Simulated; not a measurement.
**S_Cd (+2) in a 54-atom cell of CdS (F-43m)**

How does the lattice of CdS (F-43m) respond to S_Cd at charge +2, and which states lie at the filling edge? The model is a cell of 54 host atoms with 1 Cd taken out and 1 S put in.

Calculated with an electronic-structure code; plane-wave PAW DFT, r2SCAN; relaxation and single points of a defect supercell at fixed charge in a uniform background.

## 1. The structure

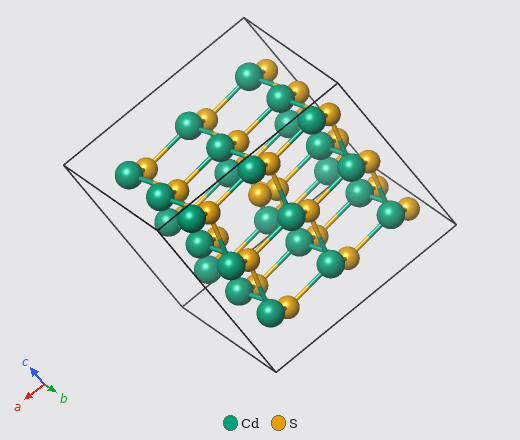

Start, viewed from a free direction; cadmium teal, sulfur orange.

The cell holds 54 atoms: 26 Cd and 28 S. Cell: a = 12.471 Å, b = 12.471 Å, c = 12.471 Å, α = 60.0°, β = 60.0°, γ = 60.0°. It derives from CdS (space group F-43m). Nearest the centre at fractional (0.667, 0.333, 0.667): S47 at 0.00 Å, S40 at 2.55 Å, S22 at 2.55 Å, S28 at 2.55 Å, S24 at 2.55 Å, Cd45 at 4.16 Å, Cd37 at 4.16 Å, Cd51 at 4.16 Å. The cell carries charge +2.

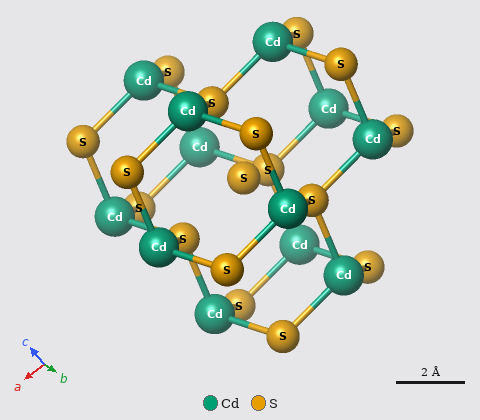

The atoms within 5 Å of the centre.

Known beforehand: the electronic dielectric constant, 6.49, and the static one, 10.34, computed on the host (DFPT, PBEsol, on the r2SCAN cell), and a cell off the functional's own equilibrium shifts the ionic part.

The cell's shortest repeat is 12.5 Å.

The total moment is held at 2 μB.

## 2. Geometry, r2SCAN

Random displacements of about 0.05 Å break the site symmetry at the start, so that the relaxation can reach a distorted minimum if there is one. Forces are taken at one point at (¼, ¼, ¼). The cell holds 2 electrons fewer than the neutral one, with a uniform background that keeps it neutral on the whole. The moment is locked at 2 μB to get this spin state; other moments, where tried, are runs of their own.

Contents of qp2_M2.relax/input.yaml:

```yaml
crystal:
  lattice:
    - [0.0, 8.81802939, 8.81802939]
    - [8.81802939, 0.0, 8.81802939]
    - [8.81802939, 8.81802939, 0.0]
  atoms:
    - { symbol: Cd, position: [0.0, 0.0, 0.0] }
    - { symbol: S, position: [0.25, 0.25, 0.25] }
    - { symbol: Cd, position: [0.0, 0.0, 0.33333333] }
    - { symbol: S, position: [0.25, 0.25, 0.58333333] }
    - { symbol: Cd, position: [0.0, 0.0, 0.66666667] }
    - { symbol: S, position: [0.25, 0.25, 0.91666667] }
    - { symbol: Cd, position: [0.0, 0.33333333, 0.0] }
    - { symbol: S, position: [0.25, 0.58333333, 0.25] }
    - { symbol: Cd, position: [0.0, 0.33333333, 0.33333333] }
    - { symbol: S, position: [0.25, 0.58333333, 0.58333333] }
    - { symbol: Cd, position: [0.0, 0.33333333, 0.66666667] }
    - { symbol: S, position: [0.25, 0.58333333, 0.91666667] }
    - { symbol: Cd, position: [0.0, 0.66666667, 0.0] }
    - { symbol: S, position: [0.25, 0.91666667, 0.25] }
    - { symbol: Cd, position: [0.0, 0.66666667, 0.33333333] }
    - { symbol: S, position: [0.25, 0.91666667, 0.58333333] }
    - { symbol: Cd, position: [0.0, 0.66666667, 0.66666667] }
    - { symbol: S, position: [0.25, 0.91666667, 0.91666667] }
    - { symbol: Cd, position: [0.33333333, 0.0, 0.0] }
    - { symbol: S, position: [0.58333333, 0.25, 0.25] }
    - { symbol: Cd, position: [0.33333333, 0.0, 0.33333333] }
    - { symbol: S, position: [0.58333333, 0.25, 0.58333333] }
    - { symbol: Cd, position: [0.33333333, 0.0, 0.66666667] }
    - { symbol: S, position: [0.58333333, 0.25, 0.91666667] }
    - { symbol: Cd, position: [0.33333333, 0.33333333, 0.0] }
    - { symbol: S, position: [0.58333333, 0.58333333, 0.25] }
    - { symbol: Cd, position: [0.33333333, 0.33333333, 0.33333333] }
    - { symbol: S, position: [0.58333333, 0.58333333, 0.58333333] }
    - { symbol: Cd, position: [0.33333333, 0.33333333, 0.66666667] }
    - { symbol: S, position: [0.58333333, 0.58333333, 0.91666667] }
    - { symbol: Cd, position: [0.33333333, 0.66666667, 0.0] }
    - { symbol: S, position: [0.58333333, 0.91666667, 0.25] }
    - { symbol: Cd, position: [0.33333333, 0.66666667, 0.33333333] }
    - { symbol: S, position: [0.58333333, 0.91666667, 0.58333333] }
    - { symbol: Cd, position: [0.33333333, 0.66666667, 0.66666667] }
    - { symbol: S, position: [0.58333333, 0.91666667, 0.91666667] }
    - { symbol: Cd, position: [0.66666667, 0.0, 0.0] }
    - { symbol: S, position: [0.91666667, 0.25, 0.25] }
    - { symbol: Cd, position: [0.66666667, 0.0, 0.33333333] }
    - { symbol: S, position: [0.91666667, 0.25, 0.58333333] }
    - { symbol: Cd, position: [0.66666667, 0.0, 0.66666667] }
    - { symbol: S, position: [0.91666667, 0.25, 0.91666667] }
    - { symbol: Cd, position: [0.66666667, 0.33333333, 0.0] }
    - { symbol: S, position: [0.91666667, 0.58333333, 0.25] }
    - { symbol: Cd, position: [0.66666667, 0.33333333, 0.33333333] }
    - { symbol: S, position: [0.91666667, 0.58333333, 0.58333333] }
    - { symbol: S, position: [0.66666667, 0.33333333, 0.66666667] }
    - { symbol: S, position: [0.91666667, 0.58333333, 0.91666667] }
    - { symbol: Cd, position: [0.66666667, 0.66666667, 0.0] }
    - { symbol: S, position: [0.91666667, 0.91666667, 0.25] }
    - { symbol: Cd, position: [0.66666667, 0.66666667, 0.33333333] }
    - { symbol: S, position: [0.91666667, 0.91666667, 0.58333333] }
    - { symbol: Cd, position: [0.66666667, 0.66666667, 0.66666667] }
    - { symbol: S, position: [0.91666667, 0.91666667, 0.91666667] }
  host:
    repeats: [3, 3, 3]
    atoms:
      - { symbol: Cd, position: [0.0, 0.0, 0.0] }
      - { symbol: S, position: [0.75, 0.75, 0.75] }
total_charge: 2
basis:
  ecutwfc: 500
  xc_grid: 2
hamiltonian:
  xc: r2scan
  pseudopotentials: { kind: paw, paw: { folder: soft_1 } }
kpoints:
  mp_grid: { grid: [1, 1, 1], shift: [0.25, 0.25, 0.25] }
magnetization:
  spin_polarized: true
  initial_magnetization: 2
  spin_locking: { lock_magnetization: hard }
scf:
  occupations: { method: fixed }
  max_iter: 100
output:
  forces: true
  charged_corrections:
    epsilon: 6.49
    static_epsilon: 10.34
    defect_position: [0.666667, 0.333333, 0.666667]
relax:
  f_tol: 0.02
  max_steps: 80
  random_displacement: { amplitude: 0.05, seed: 2310 }
checkpoint:
  write: "../qp2_M2.relax.run"
  compress: false
  write_wavefunctions: true
  write_every: 100000
```

Command:

```bash
dft run input.yaml --threads 5 --pin off --max-ram 37683MiB --backend cuda --events-out ev --progress --plain --runs-dir out
```

Numbers of over 12 decimals in the logs are rounded to 6 here.

The log of the run:

```text
[... repeated set-up lines and file paths are left out, and long positions are rounded to six places ...]
Warning: This run holds its total moment fixed (magnetization.spin_locking.lock_magnetization: hard) and mixes its density by anderson or broyden (scf.mixing.algorithm, typed or taken by auto). [...]
Engine: dft, x86_64-unknown-linux-gnu
Pseudopotentials: kind: paw
Pseudopotential: Cd, paw, valence charge 20, recommended cutoff 500 eV (meta_gga), soft_1/Cd.paw
Pseudopotential: S, paw, valence charge 6, recommended cutoff 500 eV (meta_gga), soft_1/S.paw
Functional definition: r2SCAN
  parameter k0 = 0.174
  parameter k1 = 0.065
  parameter a1 = 4.9479
  exchange = r2scan_x(k0 = k0, k1 = k1, a1 = a1)
  correlation = r2scan_c
device memory: the entry about to start is reckoned to put 9.9 GiB on a device that reports 63.4 GiB free
GPU FFT provider: cuFFT
GPU libraries: cuBLAS 13.8.2, cuFFT 12.4.0, cuSOLVER 12.3.4
Crystal: 54 atoms, lattice volume = 1371.338 Å³
Basis set: ecut = 500 eV, 34717 PW (Γ), exchange–correlation on 192×192×192 points (8 copies of the dense FFT grid, shifted against one another)
Bands: 413, of which v1, the nominal top of the filled ones, is band 343 counted from 1 (342 counted from 0)
Symmetry: 1 space group operations
k-points: 1
Non-local potential: Cd, projectors of the file, l = 0: 3, l = 1: 2, l = 2: 2, l = 3: 1
Non-local potential: S, projectors of the file, l = 0: 2, l = 1: 2, l = 2: 1
PAW form: soft (Blöchl's): semilocal exchange-correlation on the pseudo side does not see the compensation charge
PAW frozen core: Cd, regenerated for the run's functional (the file was generated under x = pbe(κ = 0.804, μ = 0.219515), c = pbe(β = 0.066725))
PAW frozen core: S, regenerated for the run's functional (the file was generated under x = pbe(κ = 0.804, μ = 0.219515), c = pbe(β = 0.066725))
PAW one-centre angular grid: Cd, 590 points (default); XC on 160 Gauss nodes
PAW one-centre angular grid: S, 302 points (default); XC on 160 Gauss nodes
Initial density: superposition of atomic densities (chi_scale 0.1, normalization cell, long waves kept (reshape's long-wave potential 0.31 eV rms))
Starting moments: Σ|m| = 2 μB on 54 of 54 sites
Initial wavefunctions: pseudopotential atomic-orbital guess
GPU buffer pool allocated for 884736 grid points (all kernels)
GPU transforms: local potential: pruned to the plane-wave sphere, on 90×90×90; band sums: pruned to the plane-wave sphere, on 96×96×96
Functional: x = r2scan, c = r2scan; τ floored in thin density (d = 2e-4 eV/Å³)
SCF iter   1: F=—  HF=-240396.652664 eV  |F-HF|=—  |Δ(HF+E_count)|=         —  Δρ=2.47e-2 (↑2.16e-2 ↓2.47e-2)  dr2=6.69e1  dr2_τ=1.83e-1  dr2_m=6.61e-2  M=2.000 μB ∫|m|=2.000 μB  β_m=1.20  ethr=3.10e-3  ⟨swp⟩=5.0  Hψ=2394  notcnv=0  defer=128
preconditioner: auto → Resta (q_TF=auto, 2.431 Å⁻¹)  ε∞=4.1  [insulator: Δε(μ)=0.887 eV  Ē_g=12.418 eV  n_scr=330 (ndim 8)  ℏωp=21.9 eV  f_vac=0.076  ε∞_Penn≈4.1]
spin=Collinear: Resta preconditioning applied to the charge; magnetization (m = ρ↑ − ρ↓) channel mixes plain (no charge-response kernel on spin).
SCF iter   2: F=—  HF=-240387.302858 eV  |F-HF|=—  |Δ(HF+E_count)|=    9.35e0  Δρ=1.34e-2 (↑1.34e-2 ↓1.33e-2)  dr2=1.34e1  dr2_τ=1.58e-1  dr2_m=1.02e-1  M=2.000 μB ∫|m|=2.137 μB  β_m=1.20  ethr=3.10e-3  ⟨swp⟩=3.0  Hψ=1411  notcnv=0  defer=133  κ⁻¹=1.0e0(r=1)
SCF iter   3: F=—  HF=-240386.200998 eV  |F-HF|=—  |Δ(HF+E_count)|=    1.10e0  Δρ=7.50e-3 (↑7.08e-3 ↓7.50e-3)  dr2=2.15e0  dr2_τ=3.58e-2  dr2_m=9.21e-2  M=2.000 μB ∫|m|=2.376 μB  β_m=1.20  ethr=1.96e-3  ⟨swp⟩=3.0  Hψ=1294  notcnv=0  defer=136  κ⁻¹=7.4e-2(r=2)
SCF iter   4: F=—  HF=-240386.539743 eV  |F-HF|=—  |Δ(HF+E_count)|=   3.39e-1  Δρ=4.58e-3 (↑4.58e-3 ↓4.55e-3)  dr2=9.85e-1  dr2_τ=9.10e-3  dr2_m=5.91e-3  M=2.000 μB ∫|m|=2.393 μB  β_m=1.20  ethr=3.13e-4  ⟨swp⟩=3.0  Hψ=1404  notcnv=0  defer=136  κ⁻¹=1.1e-2(r=3)
SCF iter   5: F=—  HF=-240386.665720 eV  |F-HF|=—  |Δ(HF+E_count)|=   1.26e-1  Δρ=1.91e-3 (↑1.91e-3 ↓1.82e-3)  dr2=1.84e-1  dr2_τ=1.36e-3  dr2_m=3.25e-3  M=2.000 μB ∫|m|=2.508 μB  β_m=1.20  ethr=1.44e-4  ⟨swp⟩=3.0  Hψ=1180  notcnv=0  defer=136  κ⁻¹=2.9e-3(r=4)
SCF iter   6: F=—  HF=-240386.707311 eV  |F-HF|=—  |Δ(HF+E_count)|=   4.16e-2  Δρ=8.50e-4 (↑8.50e-4 ↓8.38e-4)  dr2=3.64e-2  dr2_τ=3.94e-4  dr2_m=9.54e-4  M=2.000 μB ∫|m|=2.471 μB  β_m=1.20  ethr=2.68e-5  ⟨swp⟩=3.0  Hψ=1179  notcnv=0  defer=136  κ⁻¹=5.7e-4(r=5)
SCF iter   7: F=—  HF=-240386.722313 eV  |F-HF|=—  |Δ(HF+E_count)|=   1.50e-2  Δρ=6.38e-4 (↑4.99e-4 ↓6.38e-4)  dr2=1.33e-2  dr2_τ=1.53e-4  dr2_m=4.93e-4  M=2.000 μB ∫|m|=2.426 μB  β_m=1.20  ethr=5.30e-6  ⟨swp⟩=3.0  Hψ=1180  notcnv=0  defer=136  κ⁻¹=1.5e-4(r=6)
SCF iter   8: F=—  HF=-240386.717659 eV  |F-HF|=—  |Δ(HF+E_count)|=   4.65e-3  Δρ=6.18e-4 (↑3.59e-4 ↓6.18e-4)  dr2=1.03e-2  dr2_τ=5.46e-5  dr2_m=3.89e-4  M=2.000 μB ∫|m|=2.425 μB  β_m=1.20  ethr=1.95e-6  ⟨swp⟩=2.0  Hψ=1288  notcnv=0  defer=136  κ⁻¹=3.7e-5(r=7)
SCF iter   9: F=—  HF=-240386.726981 eV  |F-HF|=—  |Δ(HF+E_count)|=   9.32e-3  Δρ=6.22e-4 (↑3.32e-4 ↓6.22e-4)  dr2=1.03e-2  dr2_τ=3.40e-5  dr2_m=3.73e-4  M=2.000 μB ∫|m|=2.426 μB  β_m=1.20  ethr=1.50e-6  ⟨swp⟩=2.0  Hψ=968  notcnv=0  defer=134  κ⁻¹=6.7e-6(r=8)
SCF iter  10: F=—  HF=-240386.734431 eV  |F-HF|=—  |Δ(HF+E_count)|=   7.45e-3  Δρ=6.14e-4 (↑3.28e-4 ↓6.14e-4)  dr2=1.03e-2  dr2_τ=2.99e-5  dr2_m=3.40e-4  M=2.000 μB ∫|m|=2.421 μB  β_m=1.20  ethr=1.50e-6  ⟨swp⟩=1.5  Hψ=696  notcnv=0  defer=131  κ⁻¹=2.6e-6(r=8)
SCF iter  11: F=—  HF=-240386.713515 eV  |F-HF|=—  |Δ(HF+E_count)|=   2.09e-2  Δρ=4.87e-4 (↑3.02e-4 ↓4.87e-4)  dr2=7.24e-3  dr2_τ=2.52e-5  dr2_m=1.53e-4  M=2.000 μB ∫|m|=2.415 μB  β_m=1.20  ethr=1.49e-6  ⟨swp⟩=2.5  Hψ=1164  notcnv=0  defer=134  κ⁻¹=2.2e-5(r=8)
SCF iter  12: F=—  HF=-240386.717245 eV  |F-HF|=—  |Δ(HF+E_count)|=   3.73e-3  Δρ=2.80e-4 (↑1.88e-4 ↓2.80e-4)  dr2=1.43e-3  dr2_τ=1.42e-5  dr2_m=4.01e-4  M=2.000 μB ∫|m|=2.451 μB  β_m=1.20  ethr=1.06e-6  ⟨swp⟩=2.5  Hψ=1478  notcnv=0  defer=136  κ⁻¹=2.6e-5(r=8)
SCF iter  13: F=—  HF=-240386.719158 eV  |F-HF|=—  |Δ(HF+E_count)|=   1.91e-3  Δρ=2.16e-4 (↑8.64e-5 ↓2.16e-4)  dr2=7.37e-4  dr2_τ=6.25e-6  dr2_m=1.56e-4  M=2.000 μB ∫|m|=2.415 μB  β_m=1.20  ethr=2.08e-7  ⟨swp⟩=3.0  Hψ=1445  notcnv=0  defer=135  κ⁻¹=1.7e-4(r=8)
SCF iter  14: F=—  HF=-240386.718840 eV  |F-HF|=—  |Δ(HF+E_count)|=   3.18e-4  Δρ=2.59e-4 (↑4.94e-5 ↓2.59e-4)  dr2=7.87e-4  dr2_τ=5.05e-6  dr2_m=2.30e-4  M=2.000 μB ∫|m|=2.435 μB  β_m=1.20  ethr=1.07e-7  ⟨swp⟩=2.5  Hψ=1408  notcnv=0  defer=136  κ⁻¹=1.0e-3(r=8)
[...]
SCF iter   9: F=—  HF=-240388.230778 eV  |F-HF|=—  |Δ(HF+E_count)|=   1.95e-6  Δρ=1.04e-5 (↑5.18e-6 ↓1.04e-5)  dr2=4.81e-6  dr2_τ=3.84e-8  dr2_m=2.79e-7  M=2.000 μB ∫|m|=2.228 μB  β_m=1.20  ethr=3.59e-9  ⟨swp⟩=2.5  Hψ=1173  notcnv=0  defer=132  κ⁻¹=1.6e-5(r=8)
SCF iter  10: F=—  HF=-240388.230778 eV  |F-HF|=—  |Δ(HF+E_count)|=   1.46e-7  Δρ=5.90e-6 (↑4.58e-6 ↓5.90e-6)  dr2=1.90e-6  dr2_τ=1.31e-8  dr2_m=4.61e-8  M=2.000 μB ∫|m|=2.228 μB  β_m=1.20  ethr=7.00e-10  ⟨swp⟩=2.0  Hψ=1145  notcnv=0  defer=132  κ⁻¹=1.6e-4(r=8)
SCF iter  11: F=—  HF=-240388.230778 eV  |F-HF|=—  |Δ(HF+E_count)|=   2.92e-7  Δρ=3.12e-6 (↑2.52e-6 ↓3.12e-6)  dr2=3.42e-7  dr2_τ=4.68e-9  dr2_m=1.98e-8  M=2.000 μB ∫|m|=2.228 μB  β_m=1.20  ethr=2.77e-10  ⟨swp⟩=2.5  Hψ=1173  notcnv=0  defer=132  κ⁻¹=5.1e-5(r=8)
SCF iter  12: F=—  HF=-240388.230778 eV  |F-HF|=—  |Δ(HF+E_count)|=   6.95e-8  Δρ=1.98e-6 (↑1.55e-6 ↓1.98e-6)  dr2=1.39e-7  dr2_τ=1.46e-9  dr2_m=5.92e-9  M=2.000 μB ∫|m|=2.228 μB  β_m=1.20  ethr=4.99e-11  ⟨swp⟩=2.0  Hψ=1172  notcnv=0  defer=132  κ⁻¹=3.9e-5(r=8)
SCF iter  13: F=—  HF=-240388.230779 eV  |F-HF|=—  |Δ(HF+E_count)|=   6.43e-8  Δρ=8.91e-7 (↑7.18e-7 ↓8.91e-7)  dr2=3.39e-8  dr2_τ=2.61e-10  dr2_m=1.20e-9  M=2.000 μB ∫|m|=2.228 μB  β_m=1.20  ethr=1.46e-11  ⟨swp⟩=4.0  Hψ=2433  notcnv=0  κ⁻¹=4.5e-5(r=8)
SCF iter  14: F=-240388.230778 eV  HF=-240388.230779 eV  |F-HF|=2.59e-8  |Δ(HF+E_count)|=   1.18e-8  Δρ=3.70e-7 (↑3.70e-7 ↓3.59e-7)  dr2=7.81e-9  dr2_τ=3.55e-11  dr2_m=3.07e-10  M=2.000 μB ∫|m|=2.228 μB  ethr=4.94e-12  ⟨swp⟩=4.0  Hψ=1999  notcnv=0
SCF 19 converged in 14 iterations: F = -240388.230778 eV  dr2 = 7.81e-9
relax step  19: F+E_penalty+E_count = -240388.23077849 eV  Δ(F+E_penalty+E_count) = -1.078e-3 eV  max|allowed force component| = 1.853e-2 eV/Å  Δτ_max = 0.0261 Å  (14 SCF iters, accepted)
NSCF: frozen V_eff on 1 k-points
the band table was solved once a step of the walk had ended and its energy, with any forces and stress, was formed, with the checks that follow a solve (4491 applications of the Hamiltonian). They found nothing against the state; [...]
iter 1 solved again at ethr=1.16e-12 eV; its pass at ethr=3.10e-3 eV (dr2=7.93e-9 eV) is discarded
SCF iter   1: F=—  HF=-240388.230778 eV  |F-HF|=—  |Δ(HF+E_count)|=         —  Δρ=3.70e-7 (↑3.70e-7 ↓3.59e-7)  dr2=7.79e-9  dr2_τ=3.56e-11  dr2_m=3.04e-10  M=2.000 μB ∫|m|=2.228 μB  β_m=1.20  ethr=1.16e-12  ⟨swp⟩=2.0  Hψ=2978  notcnv=0
SCF iter   2: F=-240388.230778 eV  HF=-240388.230778 eV  |F-HF|=1.54e-9  |Δ(HF+E_count)|=   2.05e-8  Δρ=2.61e-7 (↑2.56e-7 ↓2.61e-7)  dr2=4.83e-9  dr2_τ=1.60e-11  dr2_m=3.67e-11  M=2.000 μB ∫|m|=2.228 μB  ethr=1.14e-12  ⟨swp⟩=3.0  Hψ=1473  notcnv=0
SCF 20 converged in 2 iterations: F = -240388.230778 eV  dr2 = 4.83e-9
NSCF: frozen V_eff on 1 k-points
the band table was solved once a step of the walk had ended and its energy, with any forces and stress, was formed, with the checks that follow a solve (3311 applications of the Hamiltonian). They found nothing against the state; [...]
SCF converged after 2 iterations
Stability not checked: this state was not tested for a lower state beside it, because the mixer in use, unlike msr1, does not test its closes by its own steps (another_mixer; see scf.mixing.algorithm and scf.lower_state_search)
Magnetization: 2.0000 μB (344.0000 up, 342.0000 down)
Absolute magnetization: 2.2293 μB (∫|ρ↑−ρ↓|, with the PAW one-centre terms)
Spin contamination: 0.0120 ħ² per cell (⟨S²⟩ above its minimum at these occupations)
Per-site moments (μB) at R_I (Å): [(0.000527951, 1.042364), (0.00497251, 1.039805), (0.00074646, 1.040844), [... 51 left out ...]
Free energy (F): -240388.230778 eV
Harris-Foulkes:  -240388.230778 eV  (|F-HF|=1.54e-9)
Internal energy: -240388.230778 eV  (E = F + TS)
E sigma→0 (E₀):  -240388.230778 eV
Fermi energy:    6.181130 (↑ 6.181130, ↓ 6.173595) eV
--- Per-component energies (eV) ---
  E_band       = -14151.526948
  E_kinetic    = 14378.198899
  E_local      = -108376.172562  (includes V_loc(G=0)·N_el)
  E_nonlocal   = 4117.018927
  E_hartree    = 49331.972332
  E_xc         = -6190.278998
  E_vxc        = -8092.478390  (∫ρ·V_xc dr)
  E_paw        = -124443.743949  (= ΣΔE_a)
  E_vpaw       = -15345.687058  (= ΣTr[D̂ρ^β])
  E_aug_tail   = 0.000327  (compensation charges beyond the density's cutoff)
  E_vtau       = 503.648525  (kinetic-family band-sum trace: ∫τ·v_τ [+ j·A + Jᵃ·Aᵃ] dr)
  E_ewald      = -69187.468404
  E_core_change = -17.757351  (= ΣΔE_core)
  E_smearing   = -0.000000  (= −TS)
  E_closure    = -0.000000  (closes the sum)
  E_deformation_potential = 24.717523  (in the stress; not in F)
  Σ components = -240388.230778   (vs F -240388.230778, Δ=0.00e0)
--- Forces (eV/Å), atoms counted from 1 ---
  atom   1  Cd    -0.00598755    -0.00312766    -0.00573346
  atom   2  S      0.00454062     0.01060566    -0.00496182
  [... 19 atoms left out ...]
  atom  22  S      0.00750444    -0.00639278     0.00349689
  [... 1 atom left out ...]
  atom  24  S      0.00938555    -0.01754469     0.00760206
  atom  25  Cd    -0.00711228    -0.00427972     0.01083721
  [... 2 atoms left out ...]
  atom  28  S     -0.00385880    -0.00625831    -0.00331437
  [... 8 atoms left out ...]
  atom  37  Cd    -0.00675874     0.01205051     0.00015768
  [... 2 atoms left out ...]
  atom  40  S      0.00449674    -0.01182821     0.00967420
  atom  41  Cd    -0.01016601     0.00836687    -0.01252526
  [... 1 atom left out ...]
  atom  43  Cd    -0.00505263    -0.00402048     0.00847585
  [... 3 atoms left out ...]
  atom  47  S      0.00500914     0.01855672    -0.00132361
  [... 5 atoms left out ...]
  atom  53  Cd     0.00348628     0.00426784     0.00048597
  [... 1 atom left out ...]
  max |Σ_I F_I| component: 1.59e-3 eV/Å
--- Charged-cell corrections in eV (Makov–Payne, q = +2.000 e, ε = 10.340) ---
  F (periodic)     = -240388.230778  (uncorrected; the corrections below are reported, never added to it)
  E_corr1          = +0.724079  (monopole, q²α_M/2εL)
  F Makov-Payne    = -240387.506699  (F + E_corr1; no measured alignment; for a localised charge, not one spread in a band: unchecked)
  no potential alignment in this run, which stands beside a crystal: run the host's input off dft write-host-input, and read the two finished runs by dft place-levels (neither reads a slab, a wire or a sheet, whose cell leaves a vacuum)
--- Band table (eV) ---
  k-point 0 ↑: bands = ["-98.1860", "-98.1143", "-98.0048", "-98.0021", [... 405 left out ...] "13.7890", "13.8067", "13.8425", "13.9096"]
  k-point 0 ↓: bands = ["-98.1854", "-98.1132", "-97.9995", "-97.9966", [... 405 left out ...] "13.8116", "13.8166", "13.8591", "13.9393"]
--- Relaxed structure (19 steps of the walk, 16 accepted, 0 SCFs on fresh bases) ---
  F+E_penalty+E_count = -240388.23077849 eV   max|allowed force component| = 1.853e-2 eV/Å
  atoms:
    - { symbol: Cd, position: [0.003830, -0.005109, 0.005489] }
    - { symbol: S, position: [0.254094, 0.251101, 0.242986] }
    [... 19 atoms left out ...]
    - { symbol: S, position: [0.576135, 0.245345, 0.578568] }
    [... 1 atom left out ...]
    - { symbol: S, position: [0.609821, 0.244893, 0.898101] }
    - { symbol: Cd, position: [0.327758, 0.338892, -0.007421] }
    [... 2 atoms left out ...]
    - { symbol: S, position: [0.574812, 0.603850, 0.576914] }
    [... 8 atoms left out ...]
    - { symbol: Cd, position: [0.676207, -0.020533, 0.001290] }
    [... 2 atoms left out ...]
    - { symbol: S, position: [0.883517, 0.247893, 0.619138] }
    - { symbol: Cd, position: [0.663783, -0.002229, 0.665979] }
    [... 1 atom left out ...]
    - { symbol: Cd, position: [0.675007, 0.340101, 0.001388] }
    [... 3 atoms left out ...]
    - { symbol: S, position: [0.683094, 0.315629, 0.694438] }
    [... 5 atoms left out ...]
    - { symbol: Cd, position: [0.663918, 0.671922, 0.665877] }
    [... 1 atom left out ...]
```

It took 60 s on 1 × NVIDIA H100 80GB HBM3 with 5 threads of AMD EPYC 7R13 (Zen 3), shared host; peak memory 3.5 GiB.

(Continued in part 2 of 2.)

[Logs are printed without paths, hosts, clocks, repeated set-up lines and the standing remarks that a program may print on its own settings, such as how far it seeks lower states.]

[Hosts, paths, dates, database ids (printed as entryN), source tags and the programs' standing remarks are cut or masked in the printed files.]

[A defect's name tells the site on which it was built; relaxed atoms can leave that site.]

[For some hosts the program warned that the k-mesh of the response run may be too coarse for force constants and the static dielectric constant; such warnings are not shown here.]
